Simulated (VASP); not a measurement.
**A VASP study of BaTiO3 (PBEsol): structure first, properties next**

How well does PBEsol reproduce what experiment finds for BaTiO3? The cell is relaxed first, and properties follow on it. The steps: relaxing cell and atoms (PBEsol), density, ELF and potential (PBEsol), bands along the symmetry lines (PBEsol), density of states (PBEsol), vibrations at Γ (PBEsol), response to an electric field (PBEsol), optical spectrum (PBEsol), band structure (PBEsol + SOC), bands along the symmetry lines (HSE06) and band structure (TB-mBJ). The start is a cell from a database of measured crystal structures.

Main program and level: VASP 6.6.1; PBEsol; plane waves and PAW (Ba_sv, Ti_sv, O), in the first sound run; inputs show where later runs differ.

The experiments to compare with:

“X-ray diffractometry for the structure determination of a submicrometre single powder grain” (2009, pmc:2678016) reports for BaTiO3, tetragonal perovskite, by single-grain synchrotron X-ray diffraction (single powder grain about 600 x 600 x 300 nm on glass fibre, 300 K): lattice constant a (a of tetragonal cell) 3.9905 ± 0.0013 Å [single submicrometre grain (600 x 600 x 300 nm), not a bulk crystal; possible size effect].

For BaTiO3, tetragonal perovskite (bulk crystal, 300 K), “Soft Modes and Local Structural Transitions in Pb-free Ba(Ti0.8Zr0.2)O3-x(Ba0.7Ca0.3)TiO3 (x = 0.5): Pressure- and Temperature-dependent Raman Studies” (2013, arxiv:1305.1373) gives, by Raman, 488 nm: Raman mode (narrow mode, interpreted as E (or coupled A1)) 512 cm⁻¹ [Lorentzian fit component of overlapping modes; tentative assignment; BTO sample not …].

This is a report of a sequence of runs, with most program output left out.

The database entry behind the starting cell differs from later determinations by our own check (c/a about 0.6 % short), so it need not match the best structure at ambient conditions.

## (1) Starting point

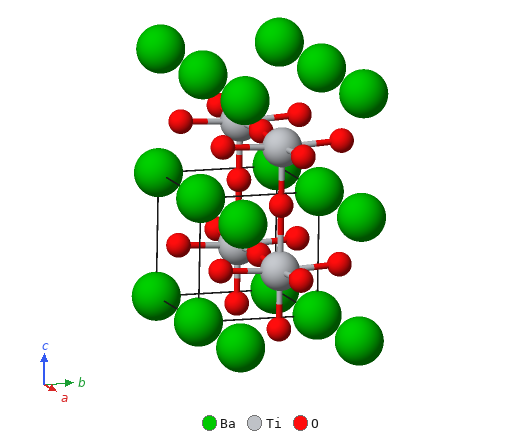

The starting structure, seen slightly off an axis (barium green, titanium light grey, oxygen red). 2×1×2 cells are drawn. Some periodic images of atoms are drawn too.

Coordinates:

```cif
data_structure
_symmetry_space_group_name_H-M 'P 1'
_symmetry_Int_Tables_number 1
_cell_length_a 3.9998
_cell_length_b 3.9998
_cell_length_c 4.0180
_cell_angle_alpha 90.000
_cell_angle_beta 90.000
_cell_angle_gamma 90.000
_cell_volume 64.28
loop_
_atom_site_label
_atom_site_type_symbol
_atom_site_fract_x
_atom_site_fract_y
_atom_site_fract_z
_atom_site_occupancy
Ba1 Ba 0.00000 0.00000 0.00000 1
Ti2 Ti 0.50000 0.50000 0.49000 1
O3 O 0.50000 0.50000 0.01900 1
O4 O 0.50000 0.00000 0.51700 1
O5 O 0.00000 0.50000 0.51700 1
```

## (2) Relaxing cell and atoms (PBEsol)

The start need not lie at this functional's minimum. ISIF = 3 frees volume, shape and positions, and EDIFFG sets the threshold on forces and stress at which the search stops. PBEsol restores the gradient expansion of exchange and is tuned for the cells of solids.

The input, INCAR:

```
SYSTEM = BaTiO3
PREC = Accurate
ENCUT = 520
EDIFF = 1E-06
NELM = 100
ISMEAR = 0
SIGMA = 0.05
LREAL = .FALSE.
ALGO = Normal
GGA = PS
NBANDS = 26
LORBIT = 11
LWAVE = .FALSE.
LCHARG = .FALSE.
KPAR = 4
IBRION = 2
NSW = 60
ISIF = 3
EDIFFG = -0.01
```

The input, POSCAR:

```
BaTiO3
1.0
    3.9998000000      0.0000000000      0.0000000000
    0.0000000000      3.9998000000      0.0000000000
    0.0000000000      0.0000000000      4.0180000000
Ba Ti O
1 1 3
Direct
    0.0000000000      0.0000000000      0.0000000000
    0.5000000000      0.5000000000      0.4900000000
    0.5000000000      0.5000000000      0.0190000000
    0.5000000000      0.0000000000      0.5170000000
    0.0000000000      0.5000000000      0.5170000000
```

The input, KPOINTS:

```
Automatic mesh
0
Gamma
6 6 6
0 0 0
```

The projector-augmented-wave data sets are Ba_sv, Ti_sv and O (PBE family, release 64).

The run is started by

```bash
mpirun -np 4 vasp_std
```

It took 2.2 min on 4 MPI ranks of Intel Xeon Platinum 8259CL at 2.50GHz (Skylake/Cascade Lake), shared host; peak memory 0.92 GiB; 8.8 min of CPU time.

The gap is read on the k-mesh alone, so it is an upper bound where the band edges lie off the mesh. Harder data sets than Ba_sv exist (the GW ones), and pressures, volumes and forces can shift noticeably with them. The PAW data sets were made with PBE, which is usual practice but a small mismatch for other functionals. The run keeps the 8 symmetry operations of its start, so it cannot find a distortion of lower symmetry.

The steps of the relaxation:

| step | energy less that of the first step (eV) | largest force (eV/Å) | pressure (GPa) | volume (Å³) |
| --- | --- | --- | --- | --- |
| 1 | 0.0000 | 0.3240 | -2.04 | 64.28 |
| 2 | -0.0029 | 0.0379 | 2.57 | 62.77 |
| 3 | -0.0079 | 0.1462 | 0.49 | 63.43 |
| 4 | -0.0107 | 0.0854 | 0.33 | 63.57 |
| 5 | -0.0121 | 0.0957 | 0.10 | 63.83 |
| 6 | -0.0122 | 0.0940 | 0.11 | 63.78 |
| 7 | -0.0132 | 0.0557 | -0.09 | 63.91 |
| 8 | -0.0137 | 0.0651 | -0.35 | 64.08 |
| 9 | -0.0141 | 0.0540 | 0.24 | 63.92 |
| 10 | -0.0141 | 0.0551 | 0.17 | 63.95 |
| 11 | -0.0143 | 0.0267 | 0.09 | 63.99 |
| 12 | -0.0144 | 0.0254 | 0.04 | 64.02 |
| 13 | -0.0144 | 0.0246 | 0.03 | 64.02 |
| 14 | -0.0144 | 0.0206 | 0.05 | 64.00 |
| 15 | -0.0144 | 0.0242 | 0.05 | 64.02 |
| 16 | -0.0144 | 0.0246 | 0.05 | 64.02 |
| 17 | -0.0144 | 0.0060 | 0.00 | 64.06 |

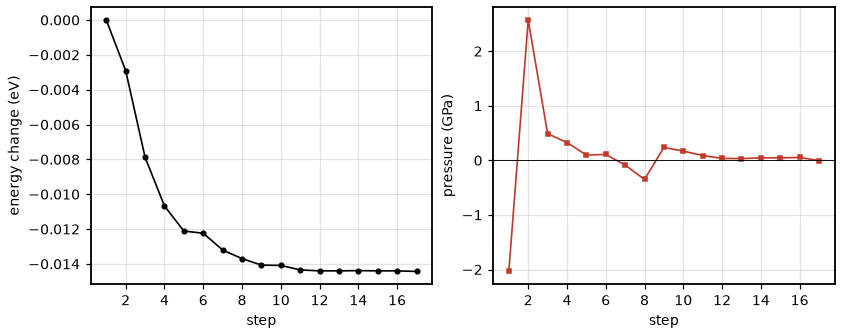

Energy and pressure along the relaxation.

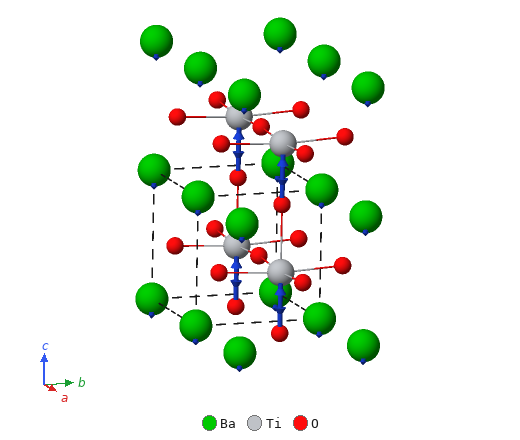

Displacements in the relaxation, exaggerated, measured against the changing cell; the longest in the cell stands for 0.04 Å. 2×1×2 cells are drawn. Some periodic images of atoms are drawn too.

| conventional cell, symmetrised | before | after | change |
| --- | --- | --- | --- |
| a (Å) | 4.000 | 3.968 | -0.8 % |
| b (Å) | 4.000 | 3.968 | -0.8 % |
| c (Å) | 4.018 | 4.068 | +1.3 % |
| volume (Å³/atom) | 12.86 | 12.81 | -0.3 % |

The atoms that moved most (Å, as changes of fractional coordinates times the final cell):

| atom | dx | dy | dz | length |
| --- | --- | --- | --- | --- |
| O3 | 0.000 | 0.000 | 0.041 | 0.041 |
| Ti2 | 0.000 | 0.000 | -0.034 | 0.034 |
| Ba1 | 0.000 | 0.000 | -0.006 | 0.006 |

Final coordinates:

```
Ba Ti O
1.0
     3.96821    0.00000    0.00000
     0.00000    3.96821    0.00000
     0.00000    0.00000    4.06838
Ba Ti O
1 1 3
Direct
  0.00000 0.00000 0.99847
  0.50000 0.50000 0.48172
  0.50000 0.50000 0.02920
  0.50000 0.00000 0.51680
  0.00000 0.50000 0.51680
```

Numbers from this step:

```yaml
electrons: 40
bands: 26
irreducible_k_points: 40
symmetry_operations: 8
free_energy_toten: -42.00 eV
fermi_energy: 4.117 eV
pressure: -0.003825 GPa
metallic: no
valence_top_at_k: 0.5, 0.5, 0.5
conduction_bottom_at_k: 0, 0, 0
least_direct_gap_at_k: 0, 0, 0
scf_cycles_over_all_ionic_steps: 113
gap_on_the_k_mesh: 1.761 eV
least_direct_gap_on_the_k_mesh: 2.193 eV
```

It ends with a largest force of 0.006 eV/Å and a pressure of 0.00 GPa. The volume lies -0.3 % from that of the database's start, which holds the thermal and zero-point expansion of its experiment.

## (3) Density, ELF and potential (PBEsol)

The relaxed cell gets a fresh self-consistent run, on a basis set for its own volume, to fix the density and to check the remaining stress.

INCAR, as its differences from that of step 2:

```diff
@@ -13,7 +13,5 @@
 LWAVE = .FALSE.
-LCHARG = .FALSE.
-KPAR = 4
-IBRION = 2
-NSW = 60
-ISIF = 3
-EDIFFG = -0.01
+LCHARG = .TRUE.
+ISIF = 2
+LELF = .TRUE.
+LVHAR = .TRUE.
```

The input, POSCAR:

```
BaTiO3
1.0
    3.9682067146      0.0000000000      0.0000000000
    0.0000000000      3.9682067146      0.0000000000
    0.0000000000      0.0000000000      4.0683841464
Ba Ti O
1 1 3
Direct
    0.0000000000      0.0000000000      0.9984746544
    0.5000000000      0.5000000000      0.4817189877
    0.5000000000      0.5000000000      0.0291996138
    0.5000000000      0.0000000000      0.5168033721
    0.0000000000      0.5000000000      0.5168033721
```

KPOINTS is that of step 2.

The run is started by

```bash
mpirun -np 4 vasp_std
```

Run time: 21 s. Hardware: 4 MPI ranks; peak memory 0.56 GiB; 76 s of CPU time.

This step gave:

| Item | Value |
| --- | --- |
| SCF cycles | 16 |
| bands | 28 |
| Fermi energy | 4.069 eV |
| pressure | -0.05181 GPa |

Valence electrons inside each PAW sphere by angular momentum. Sphere charges, by row:

| atom | s (e) | p (e) | d (e) | tot (e) |
| --- | --- | --- | --- | --- |
| Ba1 | 2.003 | 5.634 | 0.339 | 7.975 |
| Ti2 | 2.223 | 6.283 | 1.771 | 10.28 |
| O3 | 1.564 | 3.449 | 0 | 5.013 |
| O4 | 1.559 | 3.453 | 0 | 5.011 |
| O5 | 1.559 | 3.453 | 0 | 5.011 |

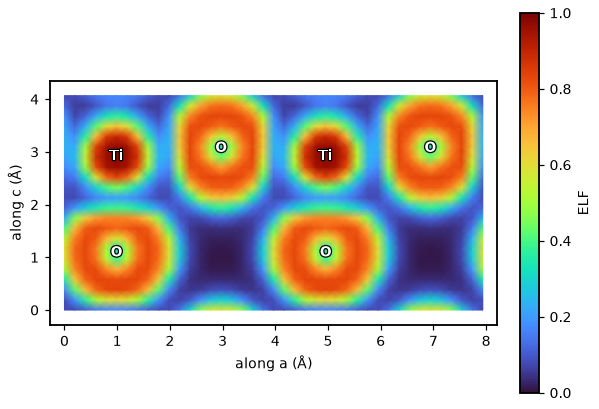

ELF in the ac plane at fractional y = 0.500, with atoms of Ti and O within 0.2 Å of it. It is the smooth field of the valence electrons, not physical close to the nuclei. The map starts off the cell's origin, so that atoms lie inside it.

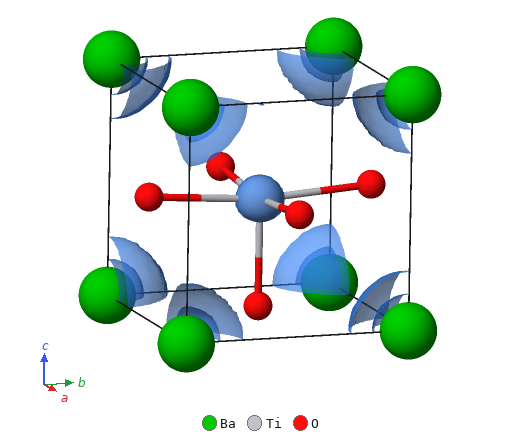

Surface of ELF = 0.85.

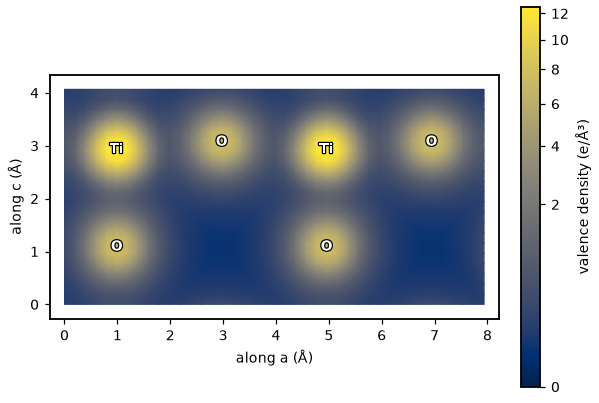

Valence density in the ac plane at fractional y = 0.500, with atoms of Ti and O within 0.2 Å of it. It is the smooth field of the valence electrons, not physical close to the nuclei. The map starts off the cell's origin, so that atoms lie inside it. The colour scale is stretched toward low values.

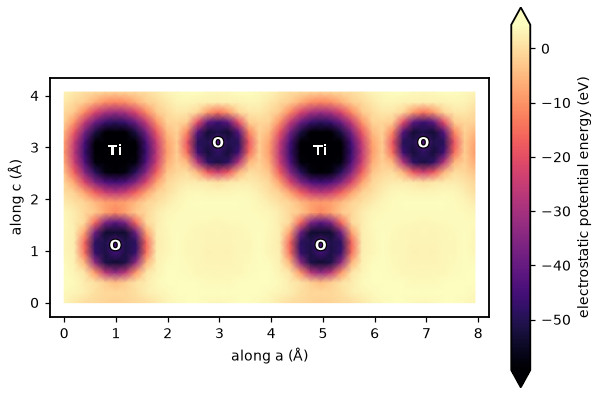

Electrostatic potential energy in the ac plane at fractional y = 0.500, with atoms of Ti and O within 0.2 Å of it. With pseudopotentials it is smooth inside the atoms' cores, unlike the true potential. The map starts off the cell's origin, so that atoms lie inside it.

In this run the pressure is -0.05 GPa, small enough to go on.

## (4) Bands along the symmetry lines (PBEsol)

The mesh alone shows little of the dispersion and can miss band extrema, so KPOINTS_OPT adds a path through the symmetry points after the self-consistent cycle.

The input, INCAR:

```
SYSTEM = BaTiO3
PREC = Accurate
ENCUT = 520
EDIFF = 1E-06
NELM = 100
ISMEAR = 0
SIGMA = 0.05
LREAL = .FALSE.
ALGO = Normal
GGA = PS
NBANDS = 35
LORBIT = 11
LWAVE = .FALSE.
LCHARG = .FALSE.
KPAR = 4
```

POSCAR is that of step 3.

KPOINTS is that of step 3.

The input, KPOINTS_OPT:

```
Line mode
16
Line-mode
Reciprocal
  0.00000000   0.00000000   0.00000000 GAMMA
  0.00000000   0.50000000   0.00000000 X

  0.00000000   0.50000000   0.00000000 X
  0.50000000   0.50000000   0.00000000 M

  0.50000000   0.50000000   0.00000000 M
  0.00000000   0.00000000   0.00000000 GAMMA

  0.00000000   0.00000000   0.00000000 GAMMA
  0.00000000   0.00000000   0.50000000 Z

  0.00000000   0.00000000   0.50000000 Z
  0.00000000   0.50000000   0.50000000 R

  0.00000000   0.50000000   0.50000000 R
  0.50000000   0.50000000   0.50000000 A

  0.50000000   0.50000000   0.50000000 A
  0.00000000   0.00000000   0.50000000 Z

  0.00000000   0.50000000   0.00000000 X
  0.00000000   0.50000000   0.50000000 R

  0.50000000   0.50000000   0.00000000 M
  0.50000000   0.50000000   0.50000000 A
```

The run is started by

```bash
mpirun -np 4 vasp_std
```

Run time: 57 s. Hardware: 4 MPI ranks; peak memory 1.1 GiB; 3.7 min of CPU time.

This step gave:

```yaml
scf_cycles: 15
bands: 35
fermi_energy: 4.094 eV
pressure: -0.07414 GPa
least_gap_on_mesh_and_path: 1.760 eV
least_direct_gap_on_mesh_and_path: 2.192 eV
```

Electronic bands along the path, in eV, zero at the valence-band top; v1 is the highest filled band, c1 the lowest empty one:

| point | v4 | v3 | v2 | v1 | c1 | c2 | c3 | c4 |
| --- | --- | --- | --- | --- | --- | --- | --- | --- |
| Γ | -1.27 | -0.55 | -0.43 | -0.43 | 1.76 | 2.16 | 2.16 | 4.14 |
| X | -1.96 | -1.77 | -1.24 | -1.05 | 2.29 | 3.55 | 3.62 | 4.18 |
| M | -1.89 | -1.06 | -1.06 | -0.08 | 3.65 | 3.65 | 4.01 | 4.58 |
| Γ | -1.27 | -0.55 | -0.43 | -0.43 | 1.76 | 2.16 | 2.16 | 4.14 |
| Z | -2.07 | -2.07 | -0.74 | -0.74 | 1.92 | 3.56 | 3.56 | 4.14 |
| R | -1.80 | -1.03 | -0.99 | -0.33 | 3.57 | 3.59 | 3.92 | 4.96 |
| A | -2.53 | -0.24 | -0.24 | 0.00 | 4.19 | 4.19 | 4.24 | 6.32 |
| Z | -2.07 | -2.07 | -0.74 | -0.74 | 1.92 | 3.56 | 3.56 | 4.14 |
| jump to X | -1.96 | -1.77 | -1.24 | -1.05 | 2.29 | 3.55 | 3.62 | 4.18 |
| R | -1.80 | -1.03 | -0.99 | -0.33 | 3.57 | 3.59 | 3.92 | 4.96 |
| jump to M | -1.89 | -1.06 | -1.06 | -0.08 | 3.65 | 3.65 | 4.01 | 4.58 |
| A | -2.53 | -0.24 | -0.24 | 0.00 | 4.19 | 4.19 | 4.24 | 6.32 |

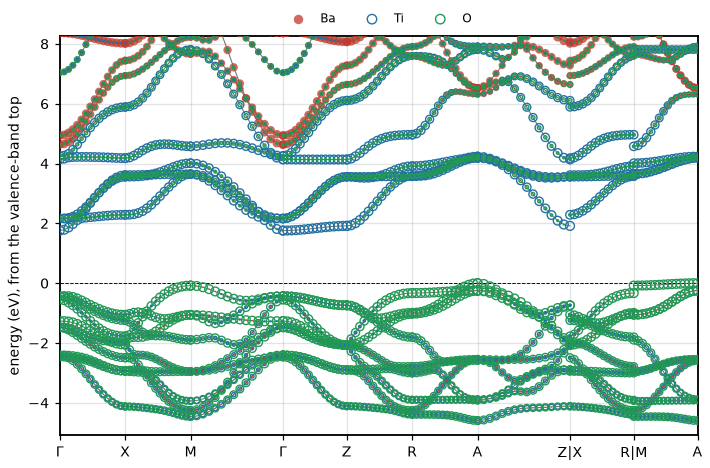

Electronic bands along the path; dots are coloured as in the legend, and their area grows with the weight.

The path finds the gap of the mesh within 0.02 eV, so the mesh comes close to both band edges.

## (5) Density of states (PBEsol)

A density of states needs more k-points than a total energy; ISMEAR = -5 takes tetrahedra, and LORBIT projects the states on the PAW spheres. The mesh is finer than in the run before.

INCAR, as its differences from that of step 4:

```diff
@@ -5,3 +5,3 @@
 NELM = 100
-ISMEAR = 0
+ISMEAR = -5
 SIGMA = 0.05
@@ -15 +15,2 @@
 KPAR = 4
+NEDOS = 2001
```

POSCAR is that of step 4.

The input, KPOINTS:

```
Automatic mesh
0
Gamma
8 8 8
0 0 0
```

The run is started by

```bash
mpirun -np 4 vasp_std
```

The job ended after 36 s (4 MPI ranks; peak memory 1.1 GiB; 2.3 min of CPU time).

This step gave:

```yaml
irreducible_k_points: 75
fermi_energy: 3.828 eV
pressure: -0.07228 GPa
gap_on_the_k_mesh: 1.762 eV
```

The density of states has structure finer than the step of the table below, so its rows give means over 1 eV, whole bins alone (the curve runs from -12.0 to 6.97 eV). Peaks (eV: height): total -10.0: 12.1, -9.8: 10.4, -2.9: 8.67, -2.6: 9.57; O p -2.9: 4.50, -2.6: 4.57, -1.1: 5.00, -0.8: 4.34; Ti d -2.6: 1.13, 3.6: 5.48, 4.7: 1.37; Ba p -10.0: 10.4, -9.8: 9.20; Ba d -2.9: 0.274.

States under -12.0 eV and over 7.0 eV are left out. Density of states against energy, zero at the valence-band top; means over each step; 7 of 8 lines; values in states/eV/cell:

| energy (eV) | total | O p | Ti d | Ba p | Ba d | Ti p | Ti s |
| --- | --- | --- | --- | --- | --- | --- | --- |
| -11 | 0.324 | 0.0108 | 0.00207 | 0.259 | 2.5e-4 | 8.0e-5 | 7.2e-6 |
| -10 | 5.69 | 0.0925 | 0.0169 | 4.88 | 0.00269 | 0.00300 | 9.5e-4 |
| -9 | 0 | 0 | 0 | 0 | 0 | 0 | 0 |
| -8 | 0 | 0 | 0 | 0 | 0 | 0 | 0 |
| -7 | 0 | 0 | 0 | 0 | 0 | 0 | 0 |
| -6 | 0 | 0 | 0 | 0 | 0 | 0 | 0 |
| -5 | 0.00845 | 0.00439 | 2.8e-4 | 0 | 2.7e-5 | 4.8e-5 | 0.00127 |
| -4 | 3.13 | 1.55 | 0.545 | 0.0260 | 0.0339 | 0.0455 | 0.122 |
| -3 | 5.75 | 2.91 | 0.697 | 0.212 | 0.133 | 0.174 | 0.0277 |
| -2 | 3.08 | 1.72 | 0.249 | 0.0841 | 0.0668 | 0.0568 | 0.0194 |
| -1 | 5.35 | 3.55 | 0.141 | 0.113 | 0.0790 | 0.0371 | 0.00766 |
| 0 | 0.711 | 0.517 | 0.00292 | 0.00387 | 0.00822 | 8.3e-4 | 2.0e-5 |
| 1 | 0 | 0 | 0 | 0 | 0 | 0 | 0 |
| 2 | 0.539 | 0.0404 | 0.402 | 2.6e-4 | 0.00856 | 8.0e-4 | 1.7e-4 |
| 3 | 3.05 | 0.369 | 2.25 | 0.00360 | 0.0367 | 0.00362 | 0.00123 |
| 4 | 2.64 | 0.332 | 2.00 | 0.00635 | 0.0330 | 0.00460 | 9.8e-4 |
| 5 | 1.51 | 0.135 | 1.07 | 6.8e-4 | 0.0610 | 0.0230 | 0.0139 |
| 6 | 1.76 | 0.238 | 0.811 | 0.00308 | 0.290 | 0.0289 | 0.0155 |

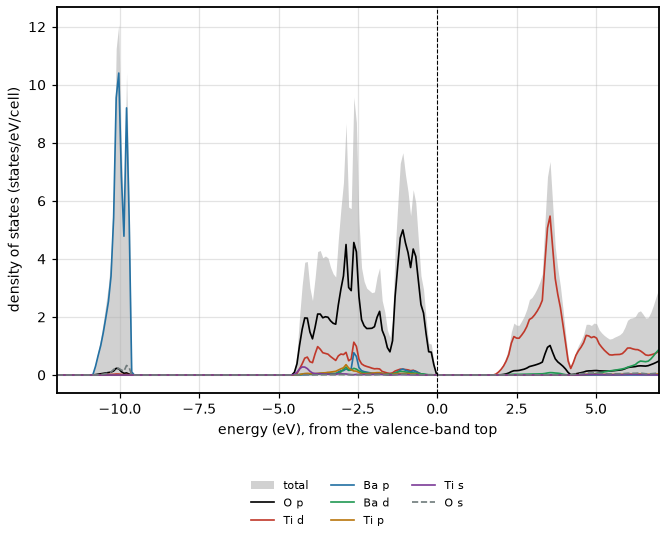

Density of states, plotted against energy.

The gap on this mesh is 1.76 eV. In the top eV of the valence band the largest shares in the PAW spheres are O p 69 %. The rest lies in smaller channels or between the spheres.

(Continued in part 2 of 3.)

[Lines on the potential files, build, host, timing and source positions are cut from VASP's logs without a mark.]

[Logs are printed without paths, hosts, clocks, repeated set-up lines and the standing remarks that a program may print on its own settings, such as how far it seeks lower states.]

[Hosts, paths, dates, database ids (printed as entryN), source tags and the programs' standing remarks are cut or masked in the printed files.]

[A measured line is paired with the nearest computed mode of its activity, which favours agreement.]

[In band tables of VASP the shares of atoms and orbitals are scaled to a sum of 1 inside the atoms' spheres.]
